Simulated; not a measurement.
# A series of single points on CoSi₂

System: CoSi₂ (Fm-3m, 3 atoms in the cell).
Method: DFT PBEsol, scalar-relativistic, plane waves, PAW, PAW set soft_1, no spin polarisation.

The 6 runs differ only in the geometry, by an even scaling of the cell at fixed fractional positions. The structure derives from an entry of the Crystallography Open Database.

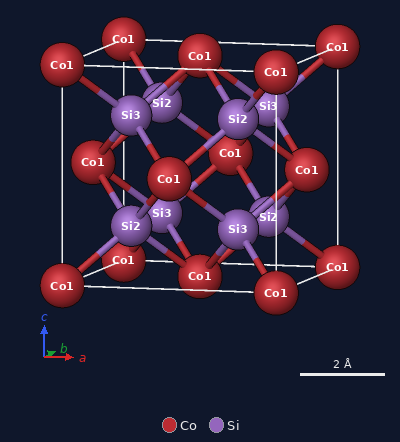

Figure 1. The structure of run 4 (ball-and-stick view of the cell 4 times as large as that of the calculation, set on its symmetry axes, seen slightly off an axis; atoms are numbered from 1 in the order of the input).

## Input of run 4
```yaml
crystal:
  lattice:
    - [0.0, 2.6784009061, 2.6784009061]
    - [2.6784009061, 0.0, 2.6784009061]
    - [2.6784009061, 2.6784009061, 0.0]
  atoms:
    - { symbol: Co, position: [0.0, 0.0, 0.0] }
    - { symbol: Si, position: [0.25, 0.25, 0.25] }
    - { symbol: Si, position: [0.75, 0.75, 0.75] }
basis:
  ecutwfc: 520.0
kpoints:
  mp_grid: { grid: [14, 14, 14] }
hamiltonian:
  xc: pbesol
  pseudopotentials: { kind: paw, paw: { folder: soft_1 } }
scf:
  occupations: { method: gaussian, width: 0.15 }
output:
  forces: true
  stress: true
  eigenvalues: true
```

Command:
```bash
dft run input.yaml --threads 2 --pin off --max-ram 4096MiB --backend cpu --events-out ev --progress --plain --runs-dir out
```

Run 5 differs from it as follows:
```diff
-    - [0.0, 2.6784009061, 2.6784009061]
-    - [2.6784009061, 0.0, 2.6784009061]
-    - [2.6784009061, 2.6784009061, 0.0]
+    - [0.0, 2.7007142727, 2.7007142727]
+    - [2.7007142727, 0.0, 2.7007142727]
+    - [2.7007142727, 2.7007142727, 0.0]
```

## Results, with one run withheld

| run | volume per atom (Å³) | free energy per atom, from the lowest run given (meV) | pressure (GPa) |
| --- | --- | --- | --- |
| 1 | 11.582 | 42.10 | 17.50 |
| 2 | 11.880 | 15.68 | 11.01 |
| 3 | 12.187 | 0.32 | 5.15 |
| 4 | 12.810 | 0.00 | −4.55 |
| 5 | 13.132 | ? | ? |
| 6 | 13.457 | 34.48 | −12.16 |

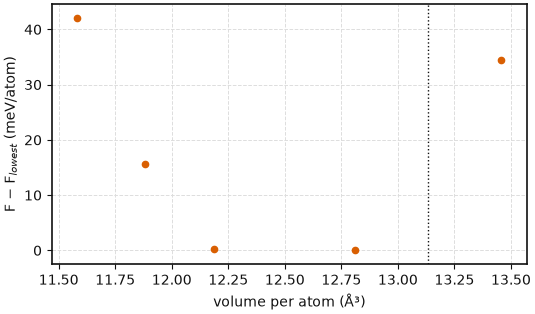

Figure 2. Free energy per atom of the runs given; the dotted line marks run 5.

Estimate the energy of run 5 from the others.

A cubic polynomial in V^(−2/3) (the Birch–Murnaghan form), fitted to the 5 runs given, misses them by under 0.01 meV per atom. With x = V^(−2/3) − 0.18713 Å⁻², it reads F = −3.5341 + 1419.9 x + 4.9708e+05 x² + 6.9398e+05 x³ (meV per atom). At run 5 it gives 13.32 meV per atom, and the run itself gives 13.37. The slope of the fit gives a pressure −dF/dV of −8.61 GPa there, and the run prints −8.62 GPa. The fit has its minimum at 12.497 Å³ per atom, where V d²F/dV² gives 194 GPa: the bulk modulus at this level, since symmetry fixes the shape and the positions.

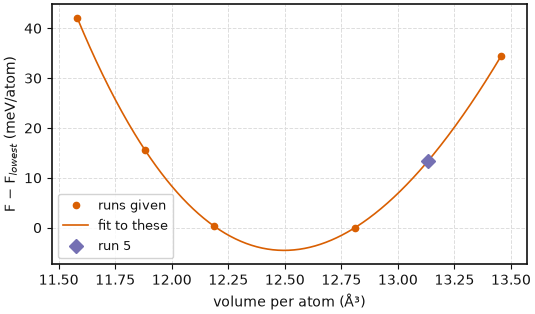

Figure 3. The fit and the withheld run.

## Output, shortened to warnings, some set-up lines, iterations and results (run 5)
```
Warning: [file] the record states the generating functional pbe (its physics header spells it `PBE`), which answers neither for hamiltonian.xc's functional nor for the pbesol family's — results may be inconsistent (PPs are generated against a specific XC)
Warning: [file] the record states the generating functional pbe (its physics header spells it `PBE`), which answers neither for hamiltonian.xc's functional nor for the pbesol family's — results may be inconsistent (PPs are generated against a specific XC)
Basis set: ecut = 520 eV, 1067 PW (Γ), exchange–correlation on 60×60×60 points (8 copies of the dense FFT grid, shifted against one another)
Symmetry: 48 space group operations
k-points: 104 of 2744
Initial density: superposition of atomic densities (chi_scale 0.1, normalization cell, long waves kept (reshape's long-wave potential 0.00 eV rms))
[...]
SCF iter   1: F=—  HF=-6338.974600 eV  |F-HF|=—  |Δ(HF+E_count)|=         —  Δρ=1.43e-1  dr2=8.95e0  ethr=3.10e-3  ⟨swp⟩=5.2  Hψ=9064  notcnv=0
SCF iter   2: F=—  HF=-6338.180180 eV  |F-HF|=—  |Δ(HF+E_count)|=   7.94e-1  Δρ=5.95e-2  dr2=2.19e0  ethr=3.10e-3  ⟨swp⟩=2.4  Hψ=3515  notcnv=0  defer=35
SCF iter   3: F=—  HF=-6337.706830 eV  |F-HF|=—  |Δ(HF+E_count)|=   4.73e-1  Δρ=2.10e-2  dr2=2.46e-1  ethr=3.10e-3  ⟨swp⟩=2.2  Hψ=3074  notcnv=0  defer=35
SCF iter   4: F=—  HF=-6337.678366 eV  |F-HF|=—  |Δ(HF+E_count)|=   2.85e-2  Δρ=9.78e-3  dr2=2.73e-2  ethr=9.86e-4  ⟨swp⟩=2.0  Hψ=2876  notcnv=0  defer=32
SCF iter   5: F=—  HF=-6337.677482 eV  |F-HF|=—  |Δ(HF+E_count)|=   8.84e-4  Δρ=3.94e-3  dr2=7.39e-3  ethr=1.09e-4  ⟨swp⟩=1.2  Hψ=1867  notcnv=0  defer=27
SCF iter   6: F=—  HF=-6337.676570 eV  |F-HF|=—  |Δ(HF+E_count)|=   9.12e-4  Δρ=8.91e-4  dr2=5.41e-4  ethr=2.96e-5  ⟨swp⟩=1.0  Hψ=1760  notcnv=0  defer=27
SCF iter   7: F=—  HF=-6337.676564 eV  |F-HF|=—  |Δ(HF+E_count)|=   5.68e-6  Δρ=1.59e-4  dr2=1.82e-5  ethr=2.16e-6  ⟨swp⟩=2.2  Hψ=2526  notcnv=0  defer=27
SCF iter   8: F=—  HF=-6337.676572 eV  |F-HF|=—  |Δ(HF+E_count)|=   8.08e-6  Δρ=2.15e-5  dr2=3.18e-7  ethr=7.29e-8  ⟨swp⟩=2.2  Hψ=2236  notcnv=0  defer=27
SCF iter   9: F=-6337.676572 eV  HF=-6337.676572 eV  |F-HF|=3.24e-9  |Δ(HF+E_count)|=   4.88e-8  Δρ=3.67e-6  dr2=4.84e-9  ethr=4.00e-10  ⟨swp⟩=6.9  Hψ=8771  notcnv=0
SCF 1 converged in 9 iterations: F = -6337.676572 eV  dr2 = 4.84e-9
SCF converged after 9 iterations
Free energy (F): -6337.676572 eV
Harris-Foulkes:  -6337.676572 eV  (|F-HF|=3.24e-9)
Internal energy: -6337.664932 eV  (E = F + TS)
E sigma→0 (E₀):  -6337.670752 eV
Entropy (-TS):   -0.011640 eV (-3.880 meV/atom)
Fermi energy:    12.367596 eV
--- Per-component energies (eV) ---
  E_band       = -293.993127
  E_kinetic    = 382.350740
  E_local      = -3940.213031  (includes V_loc(G=0)·N_el)
  E_nonlocal   = 480.465742
  E_hartree    = 1782.125032
  E_xc         = -207.261349
  E_vxc        = -219.167697  (∫ρ·V_xc dr)
  E_paw        = -2536.396671  (= ΣΔE_a)
  E_vpaw       = -561.673486  (= ΣTr[D̂ρ^β])
  E_aug_tail   = -0.000056  (compensation charges beyond the density's cutoff)
  E_ewald      = -2298.986880
  E_core_change = 0.251541  (= ΣΔE_core)
  E_smearing   = -0.011640  (= −TS)
  E_closure    = -0.000000  (closes the sum)
  Σ components = -6337.676572   (vs F -6337.676572, Δ=0.00e0)
--- Forces (eV/Å), atoms counted from 1 ---
  atom   1  Co    -0.00000000     0.00000000    -0.00000000
  atom   2  Si     0.00000000     0.00000000     0.00000000
  atom   3  Si     0.00000000    -0.00000000    -0.00000000
  max |Σ_I F_I| component: 4.63e-17 eV/Å
--- Stress (GPa, compression-positive) ---
       -8.621828       0.000000      -0.000000
        0.000000      -8.621828       0.000000
       -0.000000       0.000000      -8.621828
  P = ⅓ Tr σ = -8.6218 GPa (-86.218 kbar)
```

The program warns: the PAW datasets were made with another functional. The run has no spin polarisation, so a magnetic state may lie lower.

Time and hardware: 6 timed runs behind this (PBEsol single point; inputs of 3 atoms) took 4.9 to 5.4 s of wall time each (median 5.2 s), on 2 threads of Arm Neoverse N1. The hosts were shared, so the times are rough. The program was a development build.
